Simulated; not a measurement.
# S_P in P4Ru (P2_1/c), charge 0

How does the lattice of P4Ru (P2_1/c) respond to S_P at charge 0, and which states lie at the filling edge? The model is a cell of 40 host atoms with 1 P taken out and 1 S put in.

Method: plane-wave PAW DFT, PBEsol; relaxation and single points of a defect supercell.

## 1. The starting structure

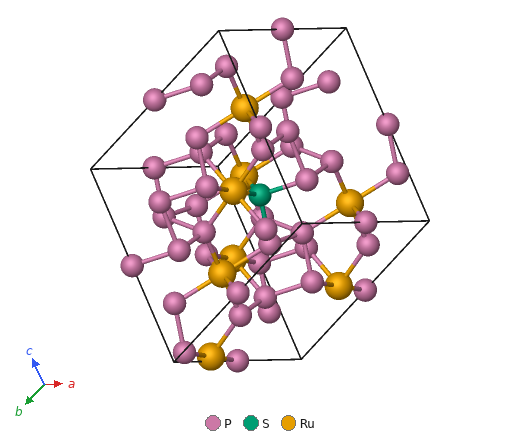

The cell as given, from a free direction (phosphorus pink, sulfur teal, ruthenium orange). Some periodic images of atoms are drawn too.

The cell holds 40 atoms: 31 P, 1 S and 8 Ru. Its edges and angles: a = 10.220 Å, b = 9.100 Å, c = 10.220 Å, α = 122.6°, β = 125.8°, γ = 85.8°. It derives from P4Ru (space group P2_1/c). Nearest the centre at fractional (0.722, 0.770, 0.740): S16 at 0.00 Å, P20 at 2.18 Å, P23 at 2.19 Å, Ru36 at 2.35 Å, Ru37 at 2.36 Å, P10 at 3.06 Å, P12 at 3.06 Å, P32 at 3.22 Å.

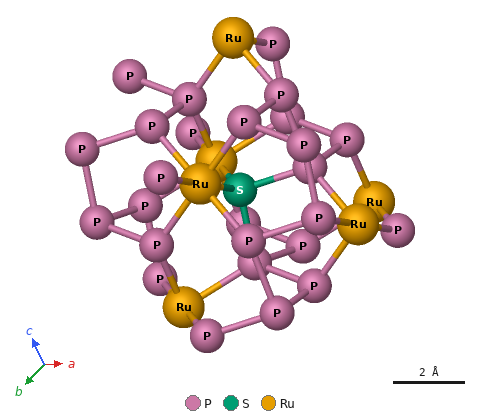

The atoms within 5 Å of the centre.

Screening for the image-charge correction: ε∞ = principal values (17.70, 18.71, 19.61), ε0 = principal values (21.50, 23.86, 24.71), computed on the host (DFPT, PBEsol).

The cell's shortest repeat is 9.1 Å.

The run is spin-polarised, with the moment locked to 1 μB.

## 2. Relaxing the atoms, PBEsol

The atoms start from small random displacements. Forces are taken at the zone centre alone. The electron count is odd, so at least one spin is unpaired; this run locks the moment at 1 μB.

Contents of q0_M1.relax/input.yaml:

```yaml
crystal:
  lattice:
    - [-5.82470185, 4.6579834, 6.98691031]
    - [3.49999302, -4.6579834, 6.99059165]
    - [5.82470185, 4.6579834, -6.98691031]
  atoms:
    - { symbol: P, position: [0.03016616, 0.01976749, 0.7980737] }
    - { symbol: P, position: [0.03016616, 0.51976749, 0.2980737] }
    - { symbol: P, position: [0.53016616, 0.01976749, 0.2980737] }
    - { symbol: P, position: [0.53016616, 0.51976749, 0.7980737] }
    - { symbol: P, position: [0.27830621, 0.23023251, 0.26039866] }
    - { symbol: P, position: [0.27830621, 0.73023251, 0.76039866] }
    - { symbol: P, position: [0.77830621, 0.23023251, 0.76039866] }
    - { symbol: P, position: [0.77830621, 0.73023251, 0.26039866] }
    - { symbol: P, position: [0.46983384, 0.48023251, 0.2019263] }
    - { symbol: P, position: [0.46983384, 0.98023251, 0.7019263] }
    - { symbol: P, position: [0.96983384, 0.48023251, 0.7019263] }
    - { symbol: P, position: [0.96983384, 0.98023251, 0.2019263] }
    - { symbol: P, position: [0.22169379, 0.26976749, 0.73960134] }
    - { symbol: P, position: [0.22169379, 0.76976749, 0.23960134] }
    - { symbol: P, position: [0.72169379, 0.26976749, 0.23960134] }
    - { symbol: P, position: [0.72169379, 0.76976749, 0.73960134] }
    - { symbol: P, position: [0.13012767, 0.26726427, 0.48503912] }
    - { symbol: P, position: [0.13012767, 0.76726427, 0.98503912] }
    - { symbol: P, position: [0.63012767, 0.26726427, 0.98503912] }
    - { symbol: P, position: [0.63012767, 0.76726427, 0.48503912] }
    - { symbol: P, position: [0.21777485, 0.48273573, 0.1128634] }
    - { symbol: P, position: [0.21777485, 0.98273573, 0.6128634] }
    - { symbol: P, position: [0.71777485, 0.48273573, 0.6128634] }
    - { symbol: P, position: [0.71777485, 0.98273573, 0.1128634] }
    - { symbol: P, position: [0.36987233, 0.23273573, 0.51496088] }
    - { symbol: P, position: [0.36987233, 0.73273573, 0.01496088] }
    - { symbol: P, position: [0.86987233, 0.23273573, 0.01496088] }
    - { symbol: P, position: [0.86987233, 0.73273573, 0.51496088] }
    - { symbol: P, position: [0.28222515, 0.01726427, 0.8871366] }
    - { symbol: P, position: [0.28222515, 0.51726427, 0.3871366] }
    - { symbol: P, position: [0.78222515, 0.01726427, 0.3871366] }
    - { symbol: P, position: [0.78222515, 0.51726427, 0.8871366] }
    - { symbol: Ru, position: [0.0, 0.25, 0.75] }
    - { symbol: Ru, position: [0.0, 0.75, 0.25] }
    - { symbol: Ru, position: [0.5, 0.25, 0.25] }
    - { symbol: Ru, position: [0.5, 0.75, 0.75] }
    - { symbol: Ru, position: [0.0, 0.0, 0.0] }
    - { symbol: Ru, position: [0.0, 0.5, 0.5] }
    - { symbol: Ru, position: [0.5, 0.0, 0.5] }
    - { symbol: Ru, position: [0.5, 0.5, 0.0] }
  supercell: [1, 1, 1]
  defects: [{ substitution: { at: 15, symbol: S } }]
basis:
  ecutwfc: 420
  xc_grid: 2
hamiltonian:
  xc: pbesol
kpoints:
  mp_grid: { grid: [1, 1, 1] }
magnetization:
  spin_polarized: true
  initial_magnetization: 1
  spin_locking: { lock_magnetization: hard }
scf:
  occupations: { method: fixed }
  max_iter: 100
output:
  forces: true
  charged_corrections:
    epsilon: [[18.16, 0.0, 0.5], [0.0, 19.61, 0.0], [0.5, 0.0, 18.25]]
    static_epsilon: [[23.64, 0.0, 0.68], [0.0, 24.71, 0.0], [0.68, 0.0, 21.72]]
relax:
  f_tol: 0.01
  max_steps: 80
  random_displacement: { seed: 6644 }
checkpoint:
  write: "../q0_M1.relax.run"
  compress: false
  write_wavefunctions: true
  write_every: 100000
```

Run with:

```bash
> dft run input.yaml --threads 2 --pin off --max-ram 3768MiB --backend cpu --events-out ev --progress --plain --runs-dir out
```

Numbers of over 12 decimals in the logs are rounded to 6 here.

Output:

```text
[... repeated set-up lines and file paths are left out, and long positions are rounded to six places ...]
Engine: dft, aarch64-unknown-linux-gnu
Pseudopotentials: kind: paw
Pseudopotential: P, paw, valence charge 5, recommended cutoff 420 eV (normal), P.paw
Pseudopotential: S, paw, valence charge 6, recommended cutoff 420 eV (normal), S.paw
Pseudopotential: Ru, paw, valence charge 16, recommended cutoff 420 eV (normal), Ru.paw
Functional definition: PBEsol
  exchange = pbesol_x
  correlation = pbesol_c
Crystal: 40 atoms, lattice volume = 607.143 Å³
Basis set: ecut = 420 eV, 11855 PW (Γ), exchange–correlation on 144×128×144 points (8 copies of the dense FFT grid, shifted against one another)
Bands: 185, of which v1, the nominal top of the filled ones, is band 145 counted from 1 (144 counted from 0)
Symmetry: 1 space group operations
k-points: 1
Non-local potential: P, projectors of the file, l = 0: 2, l = 1: 2, l = 2: 2
Non-local potential: S, projectors of the file, l = 0: 2, l = 1: 2, l = 2: 2
Non-local potential: Ru, projectors of the file, l = 0: 3, l = 1: 2, l = 2: 2, l = 3: 1
PAW form: soft (Blöchl's): semilocal exchange-correlation on the pseudo side does not see the compensation charge
PAW frozen core: P, regenerated for the run's functional, and the local potential with it (the file was generated under x = pbe(κ = 0.804, μ = 0.219515), c = pbe(β = 0.066725))
PAW frozen core: S, regenerated for the run's functional, and the local potential with it (the file was generated under x = pbe(κ = 0.804, μ = 0.219515), c = pbe(β = 0.066725))
PAW frozen core: Ru, regenerated for the run's functional, and the local potential with it (the file was generated under x = pbe(κ = 0.804, μ = 0.219515), c = pbe(β = 0.066725))
PAW one-centre angular grid: P, 110 points (default); XC on 64 Gauss nodes
PAW one-centre angular grid: S, 110 points (default); XC on 64 Gauss nodes
PAW one-centre angular grid: Ru, 590 points (default); XC on 64 Gauss nodes
Initial density: superposition of atomic densities (chi_scale 0.1, normalization cell, long waves kept (reshape's long-wave potential 0.08 eV rms))
Starting moments: Σ|m| = 1 μB on 40 of 40 sites
Initial wavefunctions: pseudopotential atomic-orbital guess
Functional: x = pbesol(κ = 0.804, μ = 0.123457), c = pbesol(β = 0.046)
SCF iter   1: F=—  HF=-70382.594238 eV  |F-HF|=—  |Δ(HF+E_count)|=         —  Δρ=3.84e-2 (↑3.84e-2 ↓3.79e-2)  dr2=3.43e1  dr2_m=8.83e-3  M=1.000 μB ∫|m|=1.007 μB  β_m=0.30  ethr=3.10e-3  ⟨swp⟩=6.0  Hψ=1252  notcnv=0  defer=72
preconditioner: auto → Resta (q_TF=auto, 2.411 Å⁻¹)  ε∞=7.8  [insulator: Δε(μ)=0.599 eV  Ē_g=8.698 eV  n_scr=138 (ndim 8)  ℏωp=22.6 eV  f_vac=0.000  ε∞_Penn≈7.8]
spin=Collinear: Resta preconditioning applied to the charge; magnetization (m = ρ↑ − ρ↓) channel mixes plain (no charge-response kernel on spin).
SCF iter   2: F=—  HF=-70377.631163 eV  |F-HF|=—  |Δ(HF+E_count)|=    4.96e0  Δρ=2.34e-2 (↑2.32e-2 ↓2.34e-2)  dr2=1.03e1  dr2_m=5.13e-3  M=1.000 μB ∫|m|=1.023 μB  β_m=0.43  ethr=3.10e-3  ⟨swp⟩=3.0  Hψ=527  notcnv=0  defer=73
SCF iter   3: F=—  HF=-70375.451202 eV  |F-HF|=—  |Δ(HF+E_count)|=    2.18e0  Δρ=1.14e-2 (↑1.14e-2 ↓1.14e-2)  dr2=2.44e0  dr2_m=1.77e-3  M=1.000 μB ∫|m|=1.072 μB  β_m=0.55  ethr=3.10e-3  ⟨swp⟩=3.0  Hψ=504  notcnv=0  defer=72
SCF iter   4: F=—  HF=-70374.863572 eV  |F-HF|=—  |Δ(HF+E_count)|=   5.88e-1  Δρ=3.95e-3 (↑3.95e-3 ↓3.89e-3)  dr2=6.80e-1  dr2_m=2.71e-4  M=1.000 μB ∫|m|=1.136 μB  β_m=0.50  ethr=8.43e-4  ⟨swp⟩=4.0  Hψ=686  notcnv=0  defer=76
SCF iter   5: F=—  HF=-70374.799416 eV  |F-HF|=—  |Δ(HF+E_count)|=   6.42e-2  Δρ=1.53e-3 (↑1.53e-3 ↓1.53e-3)  dr2=7.54e-2  dr2_m=8.48e-5  M=1.000 μB ∫|m|=1.145 μB  β_m=0.57  ethr=2.35e-4  ⟨swp⟩=3.0  Hψ=429  notcnv=0  defer=77
SCF iter   6: F=—  HF=-70374.794214 eV  |F-HF|=—  |Δ(HF+E_count)|=   5.20e-3  Δρ=5.64e-4 (↑5.62e-4 ↓5.64e-4)  dr2=7.99e-3  dr2_m=7.93e-6  M=1.000 μB ∫|m|=1.155 μB  β_m=0.73  ethr=2.61e-5  ⟨swp⟩=3.0  Hψ=470  notcnv=0  defer=77
SCF iter   7: F=—  HF=-70374.796158 eV  |F-HF|=—  |Δ(HF+E_count)|=   1.94e-3  Δρ=5.28e-4 (↑5.28e-4 ↓5.21e-4)  dr2=1.33e-2  dr2_m=1.59e-6  M=1.000 μB ∫|m|=1.160 μB  β_m=0.58  ethr=2.76e-6  ⟨swp⟩=2.5  Hψ=546  notcnv=0  defer=77
SCF iter   8: F=—  HF=-70374.795045 eV  |F-HF|=—  |Δ(HF+E_count)|=   1.11e-3  Δρ=7.97e-5 (↑7.97e-5 ↓7.95e-5)  dr2=1.38e-4  dr2_m=7.62e-8  M=1.000 μB ∫|m|=1.161 μB  β_m=0.72  ethr=2.76e-6  ⟨swp⟩=2.5  Hψ=544  notcnv=0  defer=77
SCF iter   9: F=—  HF=-70374.795614 eV  |F-HF|=—  |Δ(HF+E_count)|=   5.69e-4  Δρ=3.92e-5 (↑3.92e-5 ↓3.89e-5)  dr2=6.77e-5  dr2_m=2.01e-8  M=1.000 μB ∫|m|=1.162 μB  β_m=0.64  ethr=4.78e-8  ⟨swp⟩=2.5  Hψ=658  notcnv=0  defer=77
SCF iter  10: F=—  HF=-70374.795611 eV  |F-HF|=—  |Δ(HF+E_count)|=   3.06e-6  Δρ=2.46e-5 (↑2.46e-5 ↓2.42e-5)  dr2=2.35e-5  dr2_m=5.99e-9  M=1.000 μB ∫|m|=1.162 μB  β_m=0.56  ethr=2.34e-8  ⟨swp⟩=2.0  Hψ=444  notcnv=0  defer=77
SCF iter  11: F=-70374.795608 eV  HF=-70374.795609 eV  |F-HF|=1.39e-6  |Δ(HF+E_count)|=   1.63e-6  Δρ=7.90e-6 (↑7.90e-6 ↓7.83e-6)  dr2=2.09e-6  dr2_m=1.16e-9  M=1.000 μB ∫|m|=1.162 μB  ethr=8.65e-10  ⟨swp⟩=3.0  Hψ=1257  notcnv=0
SCF 1 converged in 11 iterations: F = -70374.795608 eV  dr2 = 2.09e-6
  greatest PAW one-centre occupation: 0.999 electrons in one spin orbital (limit 2), on the Ru atom at site 36 (counted from 0), in its partial waves of l = 0
relax step   1: F+E_penalty+E_count = -70374.79560796 eV  Δ(F+E_penalty+E_count) = +0.000e0 eV  max|allowed force component| = 1.897e0 eV/Å  Δτ_max = 0.0000 Å  (11 SCF iters, dr2 threshold 2.50e-6 eV, accepted)
[... the SCF cycles and remarks between the steps are left out from here to the last step ...]
relax step   2: F+E_penalty+E_count = -70375.93134773 eV  Δ(F+E_penalty+E_count) = -1.136e0 eV  max|allowed force component| = 7.290e-1 eV/Å  Δτ_max = 0.1787 Å  (8 SCF iters, dr2 threshold 1.00e-4 eV, accepted)
relax step   3: F+E_penalty+E_count = -70376.33263026 eV  Δ(F+E_penalty+E_count) = -4.013e-1 eV  max|allowed force component| = 2.039e-1 eV/Å  Δτ_max = 0.0845 Å  (7 SCF iters, dr2 threshold 3.32e-5 eV, accepted)
relax step   4: F+E_penalty+E_count = -70376.34242567 eV  Δ(F+E_penalty+E_count) = -9.795e-3 eV  max|allowed force component| = 1.405e-1 eV/Å  Δτ_max = 0.0408 Å  (7 SCF iters, dr2 threshold 3.25e-6 eV, accepted)
relax step   5: F+E_penalty+E_count = -70376.35305590 eV  Δ(F+E_penalty+E_count) = -1.063e-2 eV  max|allowed force component| = 1.181e-1 eV/Å  Δτ_max = 0.0206 Å  (7 SCF iters, dr2 threshold 1.54e-6 eV, accepted)
[...]
SCF iter   7: F=—  HF=-70376.354872 eV  |F-HF|=—  |Δ(HF+E_count)|=   1.27e-8  Δρ=1.53e-6 (↑1.46e-6 ↓1.53e-6)  dr2=1.03e-7  dr2_m=3.12e-10  M=1.000 μB ∫|m|=1.148 μB  β_m=0.56  ethr=2.76e-11  ⟨swp⟩=2.0  Hψ=551  notcnv=0  defer=77
SCF iter   8: F=-70376.354872 eV  HF=-70376.354872 eV  |F-HF|=3.64e-10  |Δ(HF+E_count)|=   9.56e-9  Δρ=3.13e-7 (↑3.13e-7 ↓3.12e-7)  dr2=2.06e-9  dr2_m=5.01e-11  M=1.000 μB ∫|m|=1.148 μB  ethr=2.76e-11  ⟨swp⟩=2.0  Hψ=1089  notcnv=0
SCF 8 converged in 8 iterations: F = -70376.354872 eV  dr2 = 2.06e-9
relax step   8: F+E_penalty+E_count = -70376.35487202 eV  Δ(F+E_penalty+E_count) = -1.460e-4 eV  max|allowed force component| = 7.562e-3 eV/Å  Δτ_max = 0.0026 Å  (8 SCF iters, accepted)
NSCF: frozen V_eff on 1 k-points
the band table was solved once a step of the walk had ended and its energy, with any forces and stress, was formed, with the checks that follow a solve (1759 applications of the Hamiltonian). They found nothing against the state; [...]
SCF converged after 8 iterations
Stability checked in part: among states of this total moment the steps that led to this state did not find it unstable. No probe was made; neither looks for a lower state of another moment (fixed_total_moment; see scf.lower_state_search)
Magnetization: 1.0000 μB (145.0000 up, 144.0000 down)
Absolute magnetization: 1.1538 μB (∫|ρ↑−ρ↓|, with the PAW one-centre terms)
Spin contamination: 0.0010 ħ² per cell (⟨S²⟩ above its minimum at these occupations)
Per-site moments (μB) at R_I (Å): [(0.00682556, 0.898262), (0.00798728, 0.894996), (0.00850278, 0.897219), [... 37 left out ...]
Free energy (F): -70376.354872 eV
Harris-Foulkes:  -70376.354872 eV  (|F-HF|=3.64e-10)
Internal energy: -70376.354872 eV  (E = F + TS)
E sigma→0 (E₀):  -70376.354872 eV
Fermi energy:    12.469615 (↑ 12.469615, ↓ 11.882994) eV
--- Per-component energies (eV) ---
  E_band       = -994.541490
  E_kinetic    = 6482.471213
  E_local      = -19262.553018  (includes V_loc(G=0)·N_el)
  E_nonlocal   = 3829.777224
  E_hartree    = 6954.454844
  E_xc         = -3542.161552
  E_vxc        = -3930.405991  (∫ρ·V_xc dr)
  E_paw        = -44958.747503  (= ΣΔE_a)
  E_vpaw       = -2022.739427  (= ΣTr[D̂ρ^β])
  E_aug_tail   = -0.001464  (compensation charges beyond the density's cutoff)
  E_ewald      = -19883.111911
  E_core_change = 3.517295  (= ΣΔE_core)
  E_smearing   = -0.000000  (= −TS)
  E_closure    = 0.000000  (closes the sum)
  Σ components = -70376.354872   (vs F -70376.354872, Δ=0.00e0)
--- Forces (eV/Å), atoms counted from 1 ---
  atom   1  P     -0.00383882    -0.00217983     0.00027772
  atom   2  P      0.00205179     0.00015933     0.00013496
  atom   3  P     -0.00232178    -0.00300509     0.00154373
  atom   4  P      0.00074466     0.00661180     0.00065682
  atom   5  P     -0.00259346     0.00231380    -0.00159027
  atom   6  P     -0.00173038     0.00154966     0.00094054
  atom   7  P      0.00156204     0.00080724    -0.00196170
  atom   8  P     -0.00007020    -0.00121316     0.00199998
  atom   9  P     -0.00328860     0.00183640     0.00091996
  atom  10  P     -0.00128927    -0.00224299    -0.00021436
  atom  11  P      0.00309566     0.00033253     0.00204935
  atom  12  P     -0.00190817    -0.00336541    -0.00127059
  atom  13  P      0.00000488    -0.00222753     0.00213644
  atom  14  P     -0.00068820    -0.00243962    -0.00399740
  atom  15  P     -0.00195297    -0.00018600    -0.00006432
  atom  16  S      0.00566561    -0.00062298     0.00360202
  atom  17  P     -0.00095262     0.00079386     0.00107106
  atom  18  P      0.00178384    -0.00123407     0.00123353
  atom  19  P     -0.00105089     0.00359452     0.00031100
  atom  20  P     -0.00055064    -0.00005458     0.00344567
  atom  21  P      0.00179802    -0.00008161     0.00299748
  atom  22  P      0.00249353     0.00268141    -0.00154581
  atom  23  P     -0.00756146     0.00428294    -0.00354518
  atom  24  P      0.00078178     0.00313526    -0.00229665
  atom  25  P     -0.00026859    -0.00127432    -0.00070438
  atom  26  P     -0.00186730     0.00298898     0.00007513
  atom  27  P      0.00001867    -0.00068351     0.00151717
  atom  28  P      0.00458157     0.00515216    -0.00681991
  atom  29  P     -0.00007008    -0.00205712    -0.00072794
  atom  30  P     -0.00191475    -0.00379307     0.00055551
  atom  31  P     -0.00138729     0.00103337     0.00026918
  atom  32  P      0.00176735    -0.00295511     0.00272460
  atom  33  Ru    -0.00187895    -0.00043675    -0.00049835
  atom  34  Ru     0.00280320     0.00045947    -0.00048072
  atom  35  Ru     0.00054626    -0.00111067    -0.00021246
  atom  36  Ru    -0.00018227    -0.00115770     0.00412839
  atom  37  Ru     0.00672699    -0.00691552    -0.00563134
  atom  38  Ru    -0.00338529     0.00167365     0.00355558
  atom  39  Ru     0.00438449    -0.00058880    -0.00340044
  atom  40  Ru    -0.00004802     0.00041598    -0.00118554
  max |Σ_I F_I| component: 1.04e-5 eV/Å
--- Band table (eV) ---
  k-point 0 ↑: bands = ["-60.3804", "-60.3735", "-60.3703", "-60.3323", [... 177 left out ...] "16.2277", "16.2688", "16.3577", "16.3798"]
  k-point 0 ↓: bands = ["-60.3826", "-60.3746", "-60.3727", "-60.3288", [... 177 left out ...] "16.2627", "16.3093", "16.3937", "16.4170"]
--- Relaxed structure (8 steps of the walk, 8 accepted, 0 SCFs on fresh bases) ---
  F+E_penalty+E_count = -70376.35487202 eV   max|allowed force component| = 7.562e-3 eV/Å
  atoms:
    - { symbol: P, position: [0.035265, 0.021579, 0.800867] }
    - { symbol: P, position: [0.033414, 0.520715, 0.299910] }
    - { symbol: P, position: [0.533747, 0.020019, 0.300442] }
    - { symbol: P, position: [0.531614, 0.519332, 0.798624] }
    - { symbol: P, position: [0.276285, 0.227875, 0.261150] }
    - { symbol: P, position: [0.281304, 0.729779, 0.763183] }
    - { symbol: P, position: [0.778493, 0.230347, 0.765024] }
    - { symbol: P, position: [0.778992, 0.729256, 0.264792] }
    - { symbol: P, position: [0.463620, 0.478550, 0.199246] }
    - { symbol: P, position: [0.464423, 0.980117, 0.700269] }
    - { symbol: P, position: [0.967400, 0.481642, 0.701108] }
    - { symbol: P, position: [0.963516, 0.977516, 0.198068] }
    - { symbol: P, position: [0.219010, 0.270134, 0.736251] }
    - { symbol: P, position: [0.219697, 0.770402, 0.236350] }
    - { symbol: P, position: [0.720984, 0.271452, 0.237803] }
    - { symbol: S, position: [0.717615, 0.762899, 0.726562] }
    - { symbol: P, position: [0.124638, 0.263632, 0.478503] }
    - { symbol: P, position: [0.127270, 0.766724, 0.981100] }
    - { symbol: P, position: [0.624998, 0.265288, 0.979906] }
    - { symbol: P, position: [0.623989, 0.765345, 0.471833] }
    - { symbol: P, position: [0.212145, 0.484339, 0.110228] }
    - { symbol: P, position: [0.212391, 0.983623, 0.610081] }
    - { symbol: P, position: [0.713581, 0.479041, 0.607829] }
    - { symbol: P, position: [0.712809, 0.984859, 0.111324] }
    - { symbol: P, position: [0.370879, 0.233030, 0.519119] }
    - { symbol: P, position: [0.373940, 0.735114, 0.020168] }
    - { symbol: P, position: [0.872012, 0.235448, 0.021629] }
    - { symbol: P, position: [0.876610, 0.734851, 0.523017] }
    - { symbol: P, position: [0.286805, 0.015592, 0.888329] }
    - { symbol: P, position: [0.283666, 0.514519, 0.387058] }
    - { symbol: P, position: [0.785345, 0.014675, 0.389597] }
    - { symbol: P, position: [0.784563, 0.516175, 0.890698] }
    - { symbol: Ru, position: [-0.001365, 0.250590, 0.749965] }
    - { symbol: Ru, position: [-0.000982, 0.749078, 0.248840] }
    - { symbol: Ru, position: [0.500184, 0.252414, 0.253403] }
    - { symbol: Ru, position: [0.498009, 0.748430, 0.748951] }
    - { symbol: Ru, position: [0.000275, 0.000259, -4.777708719295545e-5] }
    - { symbol: Ru, position: [0.002596, 0.500294, 0.501297] }
    - { symbol: Ru, position: [0.499138, -0.001704, 0.500013] }
    - { symbol: Ru, position: [0.498600, 0.499819, -0.000532] }
```

The job ended after 1.8 min (2 threads of Arm Neoverse V2, shared host; peak memory 1 GiB; 3.1 min of CPU time).

(Part 1 of 3 ends here.)

[Logs are printed without paths, hosts, clocks, repeated set-up lines and the standing remarks that a program may print on its own settings, such as how far it seeks lower states.]

[Hosts, paths, dates, database ids (printed as entryN), source tags and the programs' standing remarks are cut or masked in the printed files.]

[A defect's name tells the site on which it was built; relaxed atoms can leave that site.]

[For some hosts the program warned that the k-mesh of the response run may be too coarse for force constants and the static dielectric constant; such warnings are not shown here.]
